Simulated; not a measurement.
# LuPd₃: zone-centre modes as displacements

LuPd₃, cubic, space group Pm3̄m (No. 221); a = 4.018 Å. The arrows show how the atoms move in one of the vibrations at the zone centre; half a period later all arrows turn round. Modes computed with PBEsol by linear response (a plane-wave cutoff of 420 eV and 12 × 12 × 12 k-points), at the computed lattice constants.

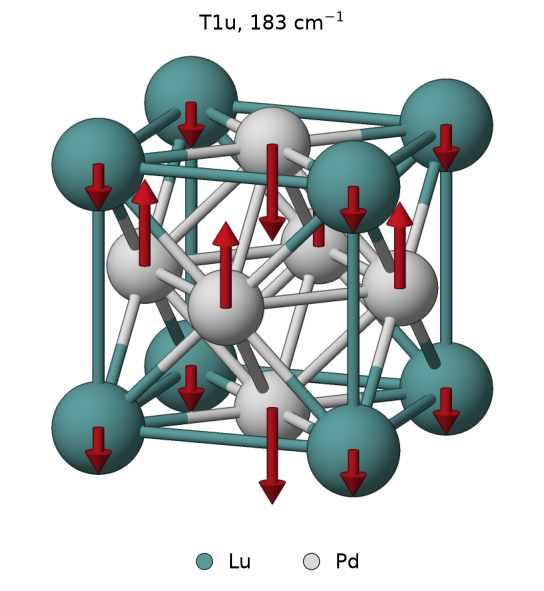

The T1u mode at 183 cm⁻¹ is threefold, so the motion can also point elsewhere; in it Pd has 87 % of the kinetic energy.

Cost of the run (DFPT phonons, PBEsol, LuPd3, 4 atoms, k-mesh 12×12×12, cutoff 420 eV): 68 s of wall time on 8 threads of Arm Neoverse V1, shared host.
